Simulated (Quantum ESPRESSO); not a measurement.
# NaHO: band edges, effective masses and transport, part 2 of 5

How do electrons and holes move in NaHO? Find the band edges, their curvature and the transport coefficients against doping.

Quantum ESPRESSO 7.5; DFT PBEsol, scalar-relativistic, plane waves, GBRV ultrasoft pseudopotentials.

So far, gap on the ground-state mesh (eV): step 2 (a first look on a coarse mesh) 3.21.

### Step 3. Relaxing the structure

Gaps and masses hang on the geometry, which is therefore relaxed at this level first.

File relax.in:

```
&CONTROL
  calculation   = 'vc-relax'
  prefix        = 'x'
  outdir        = './tmp'
  pseudo_dir    = './pseudo'
  tprnfor       = .true.
  tstress       = .true.
  forc_conv_thr = 2.0d-05
  etot_conv_thr = 1.0d-07
  nstep         = 40
/
&SYSTEM
  ibrav       = 0
  nat         = 3
  ntyp        = 3
  ecutwfc     = 45.0
  ecutrho     = 270.0
  occupations = 'fixed'
  nbnd        = 10
/
&ELECTRONS
  conv_thr         = 1.0d-11
  mixing_beta      = 0.7
  electron_maxstep = 100
/
&IONS
/
&CELL
  press_conv_thr = 0.1
/
ATOMIC_SPECIES
 Na     22.9898  Na.upf
 H       1.0080  H.upf
 O      15.9990  O.upf
CELL_PARAMETERS angstrom
     1.905653039    1.100229295    2.540512000
    -1.905653039    1.100229295    2.540512000
     0.000000000   -2.200458591    2.540512000
ATOMIC_POSITIONS crystal
 Na     0.014030000   0.014030000   0.014030000
 H      0.613306000   0.613306000   0.613306000
 O      0.485869000   0.485869000   0.485869000
K_POINTS automatic
 9 9 9 0 0 0
```

Run with:

```
OMP_NUM_THREADS=1 mpirun -n 4 pw.x -nk 4 -in relax.in > relax.out
```

Log:

```text
[banner, memory and clock lines left out]
Program PWSCF v.7.5

     Message from routine setup:
     using ibrav=0 with symmetry is DISCOURAGED, use correct ibrav instead

     G-vector sticks info

     bravais-lattice index     =            0
     lattice parameter (alat)  =       6.3513  a.u.
     unit-cell volume          =     215.6732 (a.u.)^3
     number of atoms/cell      =            3
     number of atomic types    =            3
     number of electrons       =        16.00
     number of Kohn-Sham states=           10
     kinetic-energy cutoff     =      45.0000  Ry
     charge density cutoff     =     270.0000  Ry
     scf convergence threshold =      1.0E-11
     mixing beta               =       0.7000
     number of iterations used =            8  plain     mixing
     energy convergence thresh.=      1.0E-07
     force convergence thresh. =      2.0E-05
     press convergence thresh. =      1.0E-01
     Exchange-correlation= SLA  PW   PSX  PSC
                           (   1   4  10   8   0   0   0)
     nstep                     =           40

     celldm(1)=   6.351341  celldm(2)=   0.000000  celldm(3)=   0.000000
     celldm(4)=   0.000000  celldm(5)=   0.000000  celldm(6)=   0.000000

     crystal axes: (cart. coord. in units of alat)
               a(1) = (   0.566992   0.327353   0.755883 )
               a(2) = (  -0.566992   0.327353   0.755883 )
               a(3) = (   0.000000  -0.654706   0.755883 )

     reciprocal axes: (cart. coord. in units 2 pi/alat)
               b(1) = (  0.881846  0.509134  0.440985 )
               b(2) = ( -0.881846  0.509134  0.440985 )
               b(3) = (  0.000000 -1.018268  0.440985 )

     PseudoPot. # 1 for Na read from file:
     ./pseudo/Na.upf
     Pseudo is Ultrasoft, Zval =  9.0
     Using radial grid of  819 points,  5 beta functions with:
                l(1) =   0
                l(2) =   0
                l(3) =   1
                l(4) =   1
                l(5) =   2
     Q(r) pseudized with  8 coefficients,  rinner =    1.250   1.250   1.250
                                                       1.250   1.250

     PseudoPot. # 2 for H  read from file:
     ./pseudo/H.upf
     Pseudo is Ultrasoft, Zval =  1.0
     Using radial grid of  615 points,  2 beta functions with:
                l(1) =   0
                l(2) =   0
     Q(r) pseudized with  8 coefficients,  rinner =    0.700

     PseudoPot. # 3 for O  read from file:
     ./pseudo/O.upf
     Pseudo is Ultrasoft + core correction, Zval =  6.0
     Using radial grid of  737 points,  5 beta functions with:
                l(1) =   0
                l(2) =   0
                l(3) =   1
                l(4) =   1
                l(5) =   2
     Q(r) pseudized with  8 coefficients,  rinner =    0.900   0.900   0.900
                                                       0.900   0.900

     atomic species   valence    mass     pseudopotential
     Na                9.00    22.98980     Na( 1.00)
     H                 1.00     1.00800     H ( 1.00)
     O                 6.00    15.99900     O ( 1.00)

      6 Sym. Ops. (no inversion) found

   Cartesian axes

     site n.     atom                  positions (alat units)
         1        Na     tau(   1) = (  -0.0000000  -0.0000000   0.0318151  )
         2        H      tau(   2) = (   0.0000000  -0.0000000   1.3907631  )
         3        O      tau(   3) = (   0.0000000  -0.0000000   1.1017806  )

     number of k points=    85
                       cart. coord. in units 2pi/alat
        k(    1) = (   0.0000000   0.0000000   0.0000000), wk =   0.0027435
        k(    2) = (   0.0000000  -0.1131409   0.0489984), wk =   0.0164609
        k(    3) = (   0.0000000  -0.2262818   0.0979967), wk =   0.0164609
        k(    4) = (   0.0000000  -0.3394227   0.1469951), wk =   0.0164609
        k(    5) = (   0.0000000  -0.4525636   0.1959934), wk =   0.0164609
        k(    6) = (  -0.0979829  -0.0565704   0.0979967), wk =   0.0164609
        k(    7) = (  -0.0979829  -0.1697113   0.1469951), wk =   0.0329218
        k(    8) = (  -0.0979829  -0.2828522   0.1959934), wk =   0.0329218
        k(    9) = (  -0.0979829  -0.3959931   0.2449918), wk =   0.0329218
        k(   10) = (  -0.0979829   0.5091340  -0.1469951), wk =   0.0329218
        k(   11) = (  -0.0979829   0.3959931  -0.0979967), wk =   0.0329218
        k(   12) = (  -0.0979829   0.2828522  -0.0489984), wk =   0.0329218
        k(   13) = (  -0.0979829   0.1697113   0.0000000), wk =   0.0164609
        k(   14) = (  -0.1959658  -0.1131409   0.1959934), wk =   0.0164609
        k(   15) = (  -0.1959658  -0.2262818   0.2449918), wk =   0.0329218
        k(   16) = (  -0.1959658  -0.3394227   0.2939902), wk =   0.0329218
[...]
Dense  grid:    16213 G-vectors     FFT dimensions: (  36,  36,  36)

     Smooth grid:     8817 G-vectors     FFT dimensions: (  27,  27,  27)

     Check: negative core charge=   -0.000003

     Initial potential from superposition of free atoms

     starting charge      15.9936, renormalised to      16.0000
     Starting wfcs are   10 randomized atomic wfcs

     per-process dynamical memory:    28.0 Mb

     Self-consistent Calculation

     iteration #  1     ecut=    45.00 Ry     beta= 0.70
     Davidson diagonalization with overlap
     ethr =  1.00E-02,  avg # of iterations =  3.9

     total energy              =    -128.45883022 Ry
     estimated scf accuracy    <       0.47447916 Ry

     iteration #  2     ecut=    45.00 Ry     beta= 0.70
     Davidson diagonalization with overlap
     ethr =  2.97E-03,  avg # of iterations =  2.4

     total energy              =    -128.54889000 Ry
     estimated scf accuracy    <       0.69160770 Ry

     iteration #  3     ecut=    45.00 Ry     beta= 0.70
     Davidson diagonalization with overlap
     ethr =  2.97E-03,  avg # of iterations =  2.0

     total energy              =    -128.67692714 Ry
     estimated scf accuracy    <       0.00328261 Ry

     iteration #  4     ecut=    45.00 Ry     beta= 0.70
     Davidson diagonalization with overlap
     ethr =  2.05E-05,  avg # of iterations =  3.1

     total energy              =    -128.67730586 Ry
     estimated scf accuracy    <       0.00085789 Ry

     iteration #  5     ecut=    45.00 Ry     beta= 0.70
     Davidson diagonalization with overlap
     ethr =  5.36E-06,  avg # of iterations =  1.7

     total energy              =    -128.67731725 Ry
     estimated scf accuracy    <       0.00008109 Ry

     iteration #  6     ecut=    45.00 Ry     beta= 0.70
     Davidson diagonalization with overlap
[...]
k(   85) = (   0.0000000   0.9181685   0.2020592), wk =   0.0164609

     Dense  grid:    15211 G-vectors     FFT dimensions: (  36,  36,  36)

     Smooth grid:     8275 G-vectors     FFT dimensions: (  27,  27,  27)

     Check: negative core charge=   -0.000003

     Initial potential from superposition of free atoms

     starting charge      15.9936, renormalised to      16.0000
     Starting wfcs are   10 randomized atomic wfcs

     per-process dynamical memory:    33.2 Mb

     Self-consistent Calculation

[...]
total energy              =    -128.67855669 Ry
[...]
iteration #  5     ecut=    45.00 Ry     beta= 0.70
     Davidson diagonalization with overlap
     ethr =  3.19E-06,  avg # of iterations =  2.3

     total energy              =    -128.67859869 Ry
     estimated scf accuracy    <       0.00001634 Ry

     iteration #  6     ecut=    45.00 Ry     beta= 0.70
     Davidson diagonalization with overlap
     ethr =  1.02E-07,  avg # of iterations =  2.1

     total energy              =    -128.67860417 Ry
     estimated scf accuracy    <       0.00000343 Ry

     iteration #  7     ecut=    45.00 Ry     beta= 0.70
     Davidson diagonalization with overlap
     ethr =  2.14E-08,  avg # of iterations =  2.0

     total energy              =    -128.67860470 Ry
     estimated scf accuracy    <       0.00000003 Ry

     iteration #  8     ecut=    45.00 Ry     beta= 0.70
     Davidson diagonalization with overlap
     ethr =  2.07E-10,  avg # of iterations =  3.0

     total energy              =    -128.67860470 Ry
     estimated scf accuracy    <       0.00000007 Ry

     iteration #  9     ecut=    45.00 Ry     beta= 0.70
     Davidson diagonalization with overlap
     ethr =  2.07E-10,  avg # of iterations =  2.0

     total energy              =    -128.67860472 Ry
     estimated scf accuracy    <          1.3E-09 Ry

     iteration # 10     ecut=    45.00 Ry     beta= 0.70
     Davidson diagonalization with overlap
     ethr =  8.20E-12,  avg # of iterations =  2.0

     total energy              =    -128.67860472 Ry
     estimated scf accuracy    <          3.0E-12 Ry

     iteration # 11     ecut=    45.00 Ry     beta= 0.70
     Davidson diagonalization with overlap
     ethr =  1.00E-13,  avg # of iterations =  2.0

     total energy              =    -128.67860472 Ry
     estimated scf accuracy    <          9.4E-13 Ry

     iteration # 12     ecut=    45.00 Ry     beta= 0.70
     Davidson diagonalization with overlap
     ethr =  1.00E-13,  avg # of iterations =  1.0

     End of self-consistent calculation

          k = 0.0000 0.0000 0.0000 (  1047 PWs)   bands (ev):

[...]
k = 0.0000-0.1148 0.0505 (  1050 PWs)   bands (ev):

[...]
k = 0.0000-0.2295 0.1010 (  1042 PWs)   bands (ev):

[...]
k = 0.0000-0.4591 0.2021 (  1044 PWs)   bands (ev):

[...]
k =-0.0994 0.5165-0.1515 (  1043 PWs)   bands (ev):

[...]
k =-0.0994 0.4017-0.1010 (  1042 PWs)   bands (ev):

[...]
k =-0.0994 0.2869-0.0505 (  1042 PWs)   bands (ev):

[...]
k =-0.1988 0.5739-0.1010 (  1036 PWs)   bands (ev):

[...]
k =-0.1988 0.4591-0.0505 (  1030 PWs)   bands (ev):

[...]
k =-0.2982 0.6312-0.0505 (  1025 PWs)   bands (ev):

[...]
k = 0.0000 0.0000 0.1515 (  1039 PWs)   bands (ev):

[...]
k =-0.0994 0.6312-0.0505 (  1037 PWs)   bands (ev):

[...]
k =-0.1988-0.2295 0.4041 (  1041 PWs)   bands (ev):

[...]
k =-0.2982-0.1722 0.4546 (  1039 PWs)   bands (ev):

[...]
k = 0.4970 0.0574-0.2526 (  1036 PWs)   bands (ev):

[...]
k = 0.3976 0.2295-0.2526 (  1023 PWs)   bands (ev):

[...]
k = 0.3976 0.1148-0.2021 (  1033 PWs)   bands (ev):

[...]
k = 0.2982 0.1722-0.1515 (  1034 PWs)   bands (ev):

[...]
k = 0.0000 0.0000 0.3031 (  1048 PWs)   bands (ev):

[...]
k =-0.0000-0.1148 0.3536 (  1040 PWs)   bands (ev):

[...]
k =-0.0000-0.2295 0.4041 (  1042 PWs)   bands (ev):

[...]
k =-0.0994-0.0574 0.4041 (  1038 PWs)   bands (ev):

[...]
k =-0.0994-0.1722 0.4546 (  1044 PWs)   bands (ev):

[...]
k =-0.1988-0.1148 0.5051 (  1043 PWs)   bands (ev):

[...]
k =-0.1988 0.8034 0.1010 (  1035 PWs)   bands (ev):

[...]
k =-0.1988 0.6886 0.1515 (  1032 PWs)   bands (ev):

[...]
k =-0.1988 0.5739 0.2021 (  1032 PWs)   bands (ev):

[...]
k = 0.5964 0.3443-0.3031 (  1033 PWs)   bands (ev):

[...]
k = 0.5964 0.2295-0.2526 (  1029 PWs)   bands (ev):

[...]
k = 0.4970 0.2869-0.2021 (  1030 PWs)   bands (ev):

[...]
k =-0.0000 0.0000 0.4546 (  1024 PWs)   bands (ev):

[...]
k = 0.0000-0.1148 0.5051 (  1034 PWs)   bands (ev):

[...]
k =-0.0000 0.8034 0.1010 (  1034 PWs)   bands (ev):

   -46.8919 -19.0768 -19.0138 -18.9923 -14.6361  -2.9700   0.9604   1.3901
     9.7440  11.7295

          k =-0.0000 0.6886 0.1515 (  1036 PWs)   bands (ev):

   -46.8922 -19.0562 -19.0286 -18.9982 -14.6611  -2.7658   0.7392   1.3152
    10.1174  12.0113

          k =-0.0994-0.0574 0.5557 (  1032 PWs)   bands (ev):

   -46.8915 -19.0881 -19.0002 -18.9942 -14.6139  -3.1397   1.2785   1.3273
     9.2382  11.8238

          k =-0.0994 0.8608 0.1515 (  1032 PWs)   bands (ev):

   -46.8911 -19.0820 -19.0080 -18.9983 -14.6060  -3.0966   1.1044   1.2846
     9.6219  12.0378

          k =-0.0994 0.7460 0.2021 (  1035 PWs)   bands (ev):

   -46.8915 -19.0613 -19.0194 -19.0052 -14.6364  -2.9069   0.9296   1.2039
    10.0532  12.3044

          k = 0.6958 0.4017-0.2526 (  1033 PWs)   bands (ev):

   -46.8910 -19.0774 -19.0090 -19.0030 -14.6060  -3.0737   1.0747   1.2312
     9.7514  12.2282

          k = 0.0000 0.0000 0.6062 (  1039 PWs)   bands (ev):

   -46.8908 -19.0997 -18.9965 -18.9965 -14.5703  -3.2761   1.3164   1.3164
     9.0831  12.0876

          k = 0.0000 0.9182 0.2021 (  1027 PWs)   bands (ev):

   -46.8906 -19.0961 -19.0018 -18.9976 -14.5671  -3.2518   1.2137   1.2973
     9.2947  12.2193

     highest occupied, lowest unoccupied level (ev):     1.9091    5.2661

!    total energy              =    -128.67860472 Ry
     estimated scf accuracy    <          2.2E-14 Ry

     The total energy is the sum of the following terms:
     one-electron contribution =     -81.15575266 Ry
     hartree contribution      =      46.15909322 Ry
     xc contribution           =     -22.10608573 Ry
     ewald contribution        =     -71.57585955 Ry

     convergence has been achieved in  12 iterations

     Forces acting on atoms (cartesian axes, Ry/au):

     atom    1 type  1   force =     0.00000000   -0.00000000   -0.00001175
     atom    2 type  2   force =    -0.00000000    0.00000000    0.00001838
     atom    3 type  3   force =    -0.00000000   -0.00000000   -0.00000663

     Total force =     0.000023     Total SCF correction =     0.000000

     Computing stress (Cartesian axis) and pressure

          total   stress  (Ry/bohr**3)                   (kbar)     P=        0.38
   0.00000256  -0.00000000   0.00000000            0.38       -0.00        0.00
  -0.00000000   0.00000256   0.00000000           -0.00        0.38        0.00
   0.00000000   0.00000000   0.00000270            0.00        0.00        0.40

     XML data file, charge density, pseudopotentials, collected wavefunctions
```

Run time: 32 s. Hardware: 4 MPI ranks of AMD EPYC 9R45 (Zen 5), shared host; peak memory 0.09 GiB.

Relaxation path (22 of 24):

```csv
step,energy less that of the first step (eV),largest force (eV/Å),volume (Å³)
1,0.0000,0.7012,31.96
2,-0.0004,0.7731,31.78
3,-0.0100,0.1241,31.47
4,-0.0144,0.1934,30.95
5,-0.0171,0.1894,30.28
6,-0.0176,0.0686,30.12
8,-0.0179,0.0410,30.08
9,-0.0181,0.0600,30.07
10,-0.0183,0.0627,30.06
11,-0.0185,0.0360,30.06
12,-0.0185,0.0184,30.07
13,-0.0185,0.0064,30.07
14,-0.0185,0.0097,30.08
15,-0.0185,0.0125,30.08
16,-0.0185,0.0145,30.08
17,-0.0185,0.0158,30.09
19,-0.0185,0.0137,30.11
20,-0.0185,0.0076,30.13
21,-0.0185,0.0038,30.13
22,-0.0185,0.0011,30.13
23,-0.0185,0.0000,30.13
24,-0.0171,0.0005,30.13
```

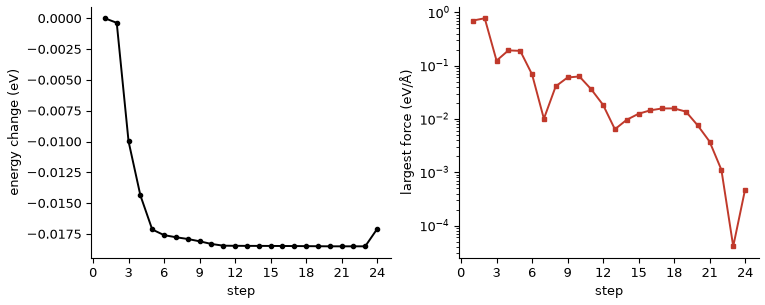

Energy and largest force along the relaxation.

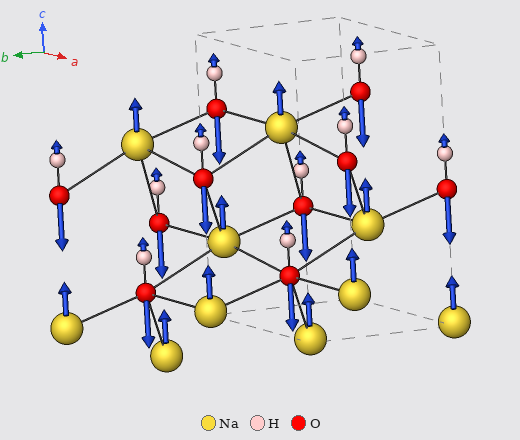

Displacements in the relaxation, exaggerated, measured against the changing cell; the longest in the cell stands for 0.03 Å. Bonds to atoms that aren't drawn are left out. 1×2×1 conventional cells are drawn. Some periodic images of atoms are drawn too.

```csv
"conventional cell, symmetrised",before,after,change
a (Å),3.811,3.757,-1.4 %
b (Å),3.811,3.757,-1.4 %
c (Å),7.622,7.393,-3.0 %
volume (Å³/atom),10.65,10.04,-5.7 %
```

The atoms that moved most (Å, as changes of fractional coordinates times the final cell):

```csv
atom,dx,dy,dz,length
O3,0.000,0.000,-0.032,0.032
Na1,0.000,0.000,0.023,0.023
H2,0.000,0.000,0.009,0.009
```

The relaxed structure:

```cif
data_structure
_symmetry_space_group_name_H-M 'P 1'
_symmetry_Int_Tables_number 1
_cell_length_a 3.2830
_cell_length_b 3.2830
_cell_length_c 3.2830
_cell_angle_alpha 69.810
_cell_angle_beta 69.810
_cell_angle_gamma 69.810
_cell_volume 30.13
loop_
_atom_site_label
_atom_site_type_symbol
_atom_site_fract_x
_atom_site_fract_y
_atom_site_fract_z
_atom_site_occupancy
Na1 Na 0.01709 0.01709 0.01709 1
H2 H 0.61455 0.61455 0.61455 1
O3 O 0.48157 0.48157 0.48157 1
```

Numbers from this step:

```yaml
free_energy: -1750.7616 eV
energy_per_atom: -583.5872 eV
volume_per_atom: 10.04 Å³
pressure: 0.03867 GPa
gap_on_the_ground_state_mesh: 3.357 eV
```

The relaxation ends with a largest force of 4.7e-4 eV/Å.

(Continued in part 3 of 5.)

[Launcher and loader lines and one remark on files are left out of these logs.]

[Logs are printed without paths, hosts, clocks, repeated set-up lines and the standing remarks that a program may print on its own settings, such as how far it seeks lower states.]

[Hosts, paths, dates, database ids (printed as entryN), source tags and the programs' standing remarks are cut or masked in the printed files.]
